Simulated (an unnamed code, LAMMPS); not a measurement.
# Aqueous K+ and HSO4-, 6.0 mol of salt per kg of water at 300 K (173 atoms) in motion

Aim: follow aqueous K+ and HSO4-, 6.0 mol of salt per kg of water at 300 K (173 atoms) for a short time with forces from DFT, then look at structure and electrons in the last frame.

Method: Kohn-Sham DFT, revPBE+D3(BJ), PAW (set soft_2), plane waves, in the unnamed code.

**1. The structure**

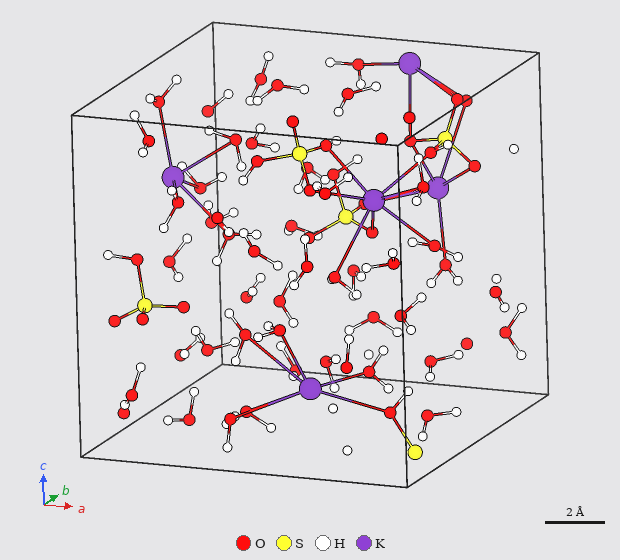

The cell as given, slightly off an axis (oxygen red, sulfur yellow, hydrogen white, potassium purple). Bonds to atoms that aren't drawn are left out. Some periodic images of atoms are drawn too.

The cell holds 173 atoms: 66 O, 5 S, 97 H and 5 K. Its edges and angles: a = 12.060 Å, b = 12.060 Å, c = 12.060 Å, α = 90.0°, β = 90.0°, γ = 90.0°. 46 H2O, 5 K+, 5 HSO4- placed at random, at 1.43 g/cm³; overlaps pushed apart, then 10 ps at 420 K with Joung-Cheatham ions (J. Phys. Chem. B 112, 9020 (2008)); MMFF94 bonds, angles, torsions, charges and radii (Halgren, J. Comput. Chem. 17, 490 (1996)) in harmonic and 12-6 forms; SPC/E water (Berendsen, Grigera and Straatsma, J. Phys. Chem. 91, 6269 (1987)); charges of ions scaled by 0.85. Snapshot after 20 ps at 300 K and fixed volume.

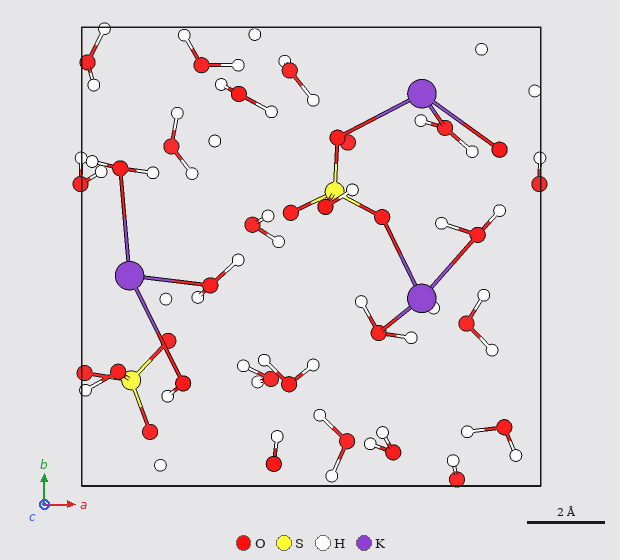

A slice 6 Å thick through the middle of the cell. Bonds to atoms that aren't drawn are left out.

What the set-up can't give: The network of contacts between molecules at the start is that of the classical potential that made the cell, and needn't be the one that DFT or experiment would give. The concentration wasn't checked against solubility and may exceed it. The density was typed from a rule of thumb and may lie off the real one at this temperature. Sampling is at Γ alone, for a cell whose shortest periodic width is 12 Å.

**2. The classical run that made the cell**

A classical potential supplies the starting structure, since it reaches far longer times than DFT.

This step: classical MD, Joung-Cheatham ions (J. Phys. Chem. B 112, 9020 (2008)); MMFF94 bonds, angles, torsions, charges and radii (Halgren, J. Comput. Chem. 17, 490 (1996)) in harmonic and 12-6 forms; SPC/E water (Berendsen, Grigera and Straatsma, J. Phys. Chem. 91, 6269 (1987)); charges of ions scaled by 0.85 (LAMMPS 22 Jul 2025 - Update 4).

Input file in.lmp:

```
# aqueous K+ and HSO4-, 6.0 mol of salt per kg of water
units real
atom_style full
boundary p p p
bond_style harmonic
angle_style harmonic
dihedral_style opls
improper_style harmonic
special_bonds lj 0 0 0.5 coul 0 0 0.75
read_data data.lmp
neigh_modify delay 0 every 1 check yes one 4000
comm_modify cutoff 12.0
timestep 0.5
thermo_style custom step time temp pe press density
thermo_modify norm yes
# push overlapping molecules apart
pair_style soft 2.6
pair_coeff * * 0.0
variable a equal ramp(1,60)
fix ad all adapt 1 pair soft a * * v_a
velocity all create 420 839833 mom yes dist gaussian
fix lim all nve/limit 0.03
fix lan all langevin 420 420 50 839834 zero yes
thermo 1000
run 3000 post no
unfix ad
pair_style lj/cut/coul/long 9.0
pair_modify mix arithmetic tail yes
pair_coeff 1 1 0.0763 3.0430   # O
pair_coeff 2 2 0.2681 3.4180   # S
pair_coeff 3 3 0.0763 3.0960   # O
pair_coeff 4 4 0.0100 1.2000   # H
pair_coeff 5 5 0.1553 3.1660   # O
pair_coeff 6 6 0.0000 1.0000   # H
# [... 20 lines left out ...]
compute msd all msd com yes
thermo 5000
fix md all nvt temp 300 300 100
run 20000 post no
print "== T300: mean square displacement over the hold $(c_msd[4]:%.2f) A^2"
unfix md
uncompute msd
write_dump all custom T300.dump id type xs ys zs modify sort id
```

Launch:

```sh
lmp -in in.lmp -log none -nocite
```

Numbers of over 12 decimals in the logs are rounded to 6 here.

The log of the run:

```text
LAMMPS (22 Jul 2025 - Update 4)
Reading data file ...
  orthogonal box = (0 0 0) to (12.06008 12.06008 12.06008)
  173 atoms
  orthogonal box = (0 0 0) to (12.06008 12.06008 12.06008)
  117 bonds
  81 angles
  15 dihedrals
   Step          Time           Temp          PotEng         Press         Density
         0   0              420            0.65653119     10027.999      1.4289994
      1000   500            402.93971      1.2666069      33010.684      1.4289994
      2000   1000           390.63611      1.2462816      45013.957      1.4289994
      3000   1500           420.66929      1.2148977      50233.939      1.4289994
PPPM initialization ...
WARNING: System is not charge neutral, net charge = -0.0003
  G vector (1/distance) = 0.30645913
  grid = 8 8 8
  estimated relative force accuracy = 6.1769279e-05
   Step          Time           Temp          PotEng         Press         Density
      3000   1500           420.66929     -3.5997971      39857.346      1.4289994
      3100   1550           420.66929     -9.1109887     -345.50446      1.4289994
      3200   1600           420.66929     -9.3525556      807.6033       1.4289994
      3300   1650           420.66929     -9.4823289      1728.6305      1.4289994
[... 3 lines left out ...]
  Energy initial, next-to-last, final =
     -3.59979714023411  -9.48204490892414  -9.48232889990313
  Force two-norm initial, final = 794.28312 13.484848
  Iterations, force evaluations = 300 599
   Step          Time           Temp          PotEng         Press         Density
         0   0              420           -9.4823289      1719.688       1.4289994
      1000   500            401.98773     -8.1896548      2233.6505      1.4289994
      2000   1000           411.02948     -8.2023157     -3882.8957      1.4289994
   Step          Time           Temp          PotEng         Press         Density
      2000   1000           561.08786     -8.67408        15963.19       1.4289994
[... 5 lines left out ...]
   Step          Time           Temp          PotEng         Press         Density
[... 4 lines left out ...]
   Step          Time           Temp          PotEng         Press         Density
[... 2 lines left out ...]
     25000   24000          292.53609     -8.675446       2332.4951      1.4289994
     30000   29000          307.19647     -8.7270073      7205.5414      1.4289994
     35000   34000          294.34129     -8.7653558      6310.2793      1.4289994
     37000   36000          297.65476     -8.7395582      6147.7367      1.4289994
== T300: mean square displacement over the hold 17.24 A^2
```

The input also reads data.lmp (atoms, bonds and types; not printed here).

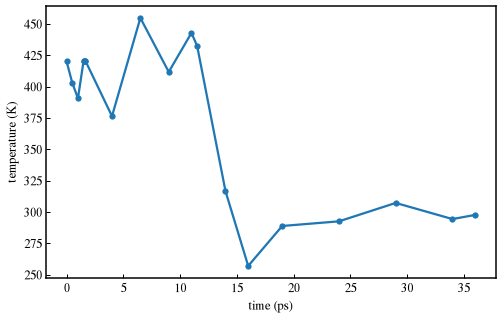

Temperature, plotted against time.

**3. Single point at the start**

The forces at the start show how far the geometry lies from a minimum of this functional.

Input file input.yaml:

```yaml
crystal:
  lattice:
    - [12.06008, 0.0, 0.0]
    - [0.0, 12.06008, 0.0]
    - [0.0, 0.0, 12.06008]
  atoms:
    - { symbol: O, position: [0.85331, 0.56005, 0.81435] }
    - { symbol: S, position: [0.84078, 0.69145, 0.8182] }
    - { symbol: O, position: [0.9106, 0.73301, 0.73305] }
    - { symbol: O, position: [0.7267, 0.70673, 0.79733] }
    - { symbol: O, position: [0.8739, 0.70791, 0.93205] }
    - { symbol: H, position: [0.9191, 0.53177, 0.85123] }
    - { symbol: O, position: [0.53093, 0.60834, 0.70843] }
    - { symbol: S, position: [0.55117, 0.64129, 0.57758] }
    - { symbol: O, position: [0.55749, 0.75924, 0.58446] }
    - { symbol: O, position: [0.6548, 0.58615, 0.55652] }
    - { symbol: O, position: [0.45563, 0.59551, 0.51991] }
    - { symbol: H, position: [0.58986, 0.64539, 0.7485] }
    - { symbol: O, position: [0.86714, 0.1973, 0.15384] }
    - { symbol: S, position: [0.93951, 0.19876, 0.04382] }
    - { symbol: O, position: [0.90519, 0.10366, 0.98314] }
    - { symbol: O, position: [0.90588, 0.29976, 0.99193] }
    - { symbol: O, position: [0.05344, 0.18603, 0.08349] }
    - { symbol: H, position: [0.92057, 0.20447, 0.21932] }
    - { symbol: O, position: [0.07942, 0.24913, 0.51751] }
    - { symbol: S, position: [0.10765, 0.23039, 0.39046] }
    - { symbol: O, position: [0.18865, 0.3164, 0.36997] }
    - { symbol: O, position: [0.14894, 0.1179, 0.38484] }
    - { symbol: O, position: [0.00629, 0.24627, 0.33192] }
    - { symbol: H, position: [0.00814, 0.20873, 0.53558] }
    - { symbol: O, position: [0.46196, 0.2365, 0.84195] }
    - { symbol: S, position: [0.58829, 0.24764, 0.87252] }
    - { symbol: O, position: [0.64502, 0.1839, 0.78742] }
    - { symbol: O, position: [0.61914, 0.36277, 0.86764] }
    - { symbol: O, position: [0.59127, 0.19916, 0.97999] }
    - { symbol: H, position: [0.44817, 0.1677, 0.80357] }
    - { symbol: O, position: [0.08382, 0.6924, 0.60646] }
    - { symbol: H, position: [0.15508, 0.68261, 0.64772] }
    [... 135 atom lines left out ...]
    - { symbol: H, position: [0.46926, 0.26624, 0.05534] }
    - { symbol: K, position: [0.63065, 0.18133, 0.20699] }
    - { symbol: K, position: [0.74103, 0.40895, 0.70596] }
    - { symbol: K, position: [0.67303, 0.83851, 0.98356] }
    - { symbol: K, position: [0.10423, 0.45847, 0.70319] }
    - { symbol: K, position: [0.74145, 0.85505, 0.62104] }
kpoints:
  mp_grid: { grid: [1, 1, 1] }
hamiltonian:
  xc: revpbe
  dispersion: d3bj
scf:
  occupations: { method: fixed }
output:
  forces: true
```

Launch:

```sh
dft run input.yaml --threads 4 --pin off --max-ram 8192MiB --backend cpu --events-out ev --progress --plain --runs-dir out
```

The log of the run:

```text
Engine: dft, aarch64-unknown-linux-gnu
Pseudopotentials: kind: paw
Pseudopotential: O, paw, valence charge 6, recommended cutoff 420 eV (normal), O.paw
Pseudopotential: S, paw, valence charge 6, recommended cutoff 420 eV (normal), S.paw
Pseudopotential: H, paw, valence charge 1, recommended cutoff 420 eV (normal), H.paw
Pseudopotential: K, paw, valence charge 9, recommended cutoff 420 eV (normal), K.paw
[... 5 lines on functional and potentials left out ...]
Crystal: 173 atoms, lattice volume = 1754.085 Å³
Basis set: ecut = 420 eV, 34457 PW (Γ), exchange–correlation on 162×162×162 points (8 copies of the dense FFT grid, shifted against one another)
Bands: 457, of which v1, the nominal top of the filled ones, is band 284 counted from 1 (283 counted from 0)
Symmetry: 1 space group operations
Space group: P1 (ITA 1), of the structure as read, at distance tolerance 1.2e-4 Å
k-points: 1
[... 12 lines on functional and potentials left out ...]
Initial density: superposition of atomic densities (neutral atoms: chi_scale 0, normalization atom), corrected by the library's trained network
Initial wavefunctions: pseudopotential atomic-orbital guess
Functional: x = revpbe(κ = 1.245, μ = 0.219515), c = pbe(β = 0.066725)
SCF iter   1: F=—  HF=-51345.320702 eV  |F-HF|=—  |Δ(HF+E_count)|=         —  Δρ=4.42e-3  dr2=3.82e-1  ethr=1.77e-3  ⟨swp⟩=5.0  Hψ=1596  notcnv=0  defer=168
preconditioner: auto → Resta (q_TF=auto, 2.261 Å⁻¹)  ε∞=2.3  [insulator: Δε(μ)=4.482 eV  Ē_g=17.964 eV  n_scr=340 (ndim 8)  ℏωp=20.8 eV  f_vac=0.222  ε∞_Penn≈2.3]
SCF iter   2: F=—  HF=-51345.153263 eV  |F-HF|=—  |Δ(HF+E_count)|=   1.67e-1  Δρ=2.34e-3  dr2=8.17e-2  ethr=6.73e-5  ⟨swp⟩=2.0  Hψ=604  notcnv=0  defer=171
SCF iter   3: F=—  HF=-51345.148907 eV  |F-HF|=—  |Δ(HF+E_count)|=   4.36e-3  Δρ=1.01e-3  dr2=2.22e-2  ethr=1.44e-5  ⟨swp⟩=3.0  Hψ=572  notcnv=0  defer=85
automatic band count: iteration 3 solves 371 bands in place of 457: the levels show a gap, and the empty bands left out lie too high to hold charge; the band table lists the bands solved (type scf.n_extra_bands for more)
SCF iter   4: F=—  HF=-51345.147478 eV  |F-HF|=—  |Δ(HF+E_count)|=   1.43e-3  Δρ=2.98e-4  dr2=1.59e-3  ethr=3.91e-6  ⟨swp⟩=3.0  Hψ=570  notcnv=0  defer=85
SCF iter   5: F=—  HF=-51345.147748 eV  |F-HF|=—  |Δ(HF+E_count)|=   2.70e-4  Δρ=1.64e-4  dr2=3.88e-4  ethr=2.80e-7  ⟨swp⟩=3.0  Hψ=571  notcnv=0  defer=85
SCF iter   6: F=—  HF=-51345.147791 eV  |F-HF|=—  |Δ(HF+E_count)|=   4.29e-5  Δρ=5.29e-5  dr2=4.14e-5  ethr=6.83e-8  ⟨swp⟩=3.0  Hψ=570  notcnv=0  defer=85
SCF iter   7: F=—  HF=-51345.151404 eV  |F-HF|=—  |Δ(HF+E_count)|=   3.61e-3  Δρ=1.80e-5  dr2=4.24e-6  ethr=7.28e-9  ⟨swp⟩=2.0  Hψ=653  notcnv=0  defer=83
SCF iter   8: F=—  HF=-51345.151407 eV  |F-HF|=—  |Δ(HF+E_count)|=   3.11e-6  Δρ=8.35e-6  dr2=1.05e-6  ethr=7.47e-10  ⟨swp⟩=3.0  Hψ=679  notcnv=0  defer=85
SCF iter   9: F=-51345.151407 eV  HF=-51345.151407 eV  |F-HF|=8.50e-8  |Δ(HF+E_count)|=   2.32e-7  Δρ=2.32e-6  dr2=7.79e-8  ethr=1.76e-11  ⟨swp⟩=3.0  Hψ=1364  notcnv=0
SCF 1 converged in 9 iterations: F = -51345.151407 eV  dr2 = 7.79e-8
  greatest PAW one-centre occupation: 0.988 electrons in one spin orbital (limit 2), on the K atom at site 169 (counted from 0), in its partial waves of l = 0
SCF converged after 9 iterations
Free energy (F): -51345.151407 eV
Harris-Foulkes:  -51345.151407 eV  (|F-HF|=8.50e-8)
Internal energy: -51345.151407 eV  (E = F + TS)
E sigma→0 (E₀):  -51345.151407 eV
Fermi energy:    -0.340136 eV
--- Per-component energies (eV) ---
  E_band       = -4962.393780
  E_kinetic    = 14832.209362
  E_local      = -44352.701538  (includes V_loc(G=0)·N_el)
  E_nonlocal   = 3486.291468
  E_hartree    = 16134.918099
  E_xc         = -6916.963934
  E_vxc        = -8590.008359  (∫ρ·V_xc dr)
  E_paw        = -17524.931935  (= ΣΔE_a)
  E_vpaw       = -2608.084060  (= ΣTr[D̂ρ^β])
  E_aug_tail   = 0.049835  (compensation charges beyond the density's cutoff)
  E_ewald      = -16984.705363
  E_disp       = -17.978096  (pairwise vdW)
  E_core_change = -1.339305  (= ΣΔE_core)
  E_smearing   = -0.000000  (= −TS)
  E_closure    = -0.000000  (closes the sum)
  Σ components = -51345.151407   (vs F -51345.151407, Δ=0.00e0)
--- Forces (eV/Å), atoms counted from 1 ---
  atom   1  O     -0.90446846    -1.41581590    -1.53975760
  atom   2  S      1.60004831    -3.43340245     3.67201645
  atom   3  O      1.67118492     1.70563010    -2.32291324
  atom   4  O     -3.74192933     1.04863583    -1.02210962
  atom   5  O      0.52046692     2.01095577     0.92283937
  atom   6  H      0.79760126     0.21946164     0.61349936
  atom   7  O     -1.23994746    -0.69866021    -0.37381872
  atom   8  S     -0.41801247    -1.68598114     2.67231541
  atom   9  O     -0.38170429     2.81297340    -0.91408665
  atom  10  O      0.94483276    -0.72895353    -1.28000649
  atom  11  O     -0.10810091    -0.08781975     0.68797286
  atom  12  H      0.49004488     0.18079804     0.39891920
  atom  13  O      0.90120432     0.24080014     1.89872629
  atom  14  S     -0.59591085    -1.34954750     1.96542375
[...]
atom 172  K      0.07873605    -0.12452614    -0.58046445
  atom 173  K      0.28084095     0.58446720     0.06280293
  max |Σ_I F_I| component: 1.28e-4 eV/Å
```

The job ended after 20 s (4 threads of Arm Neoverse V1, shared host; peak memory 2.2 GiB).

In the SCF lines HF is the Harris–Foulkes energy and dr2 the Hartree energy of the density residual, in eV; the loop may stop once dr2 is under the threshold and the program's other checks hold. Hψ counts applications of the Hamiltonian.

Read from the output:

| Item | Value |
| --- | --- |
| free energy | -51345.1514 eV |
| free energy per atom | -296.7928 eV/atom |
| SCF cycles | 9 |
| r.m.s. force component | 0.7724 eV/Å |
| longest force | 5.276 eV/Å |
| Fermi energy | -0.3401 eV |

The r.m.s. force component of 0.77 eV/Å sets the starting point.

Length of the force by element:

```tsv
element	coordination	atoms	mean length of the force (eV/Å)	spread	least	most
H	all	97	1.10	0.288	0.301	1.71
K	all	5	0.604	0.0964	0.495	0.759
O	all	66	1.12	0.839	0.125	4.02
S	all	5	3.01	1.21	1.85	5.28
```

[end of part 1 of 3]

[Logs are printed without paths, hosts, clocks, repeated set-up lines and the standing remarks that a program may print on its own settings, such as how far it seeks lower states.]

[Hosts, paths, dates, database ids (printed as entryN), source tags and the programs' standing remarks are cut or masked in the printed files.]

[The MMFF94 radii named for the starting cell were scaled by 0.96; in molecules described by MMFF94, hydrogen bound to N, O or S took a small fixed 12-6 site in their place.]
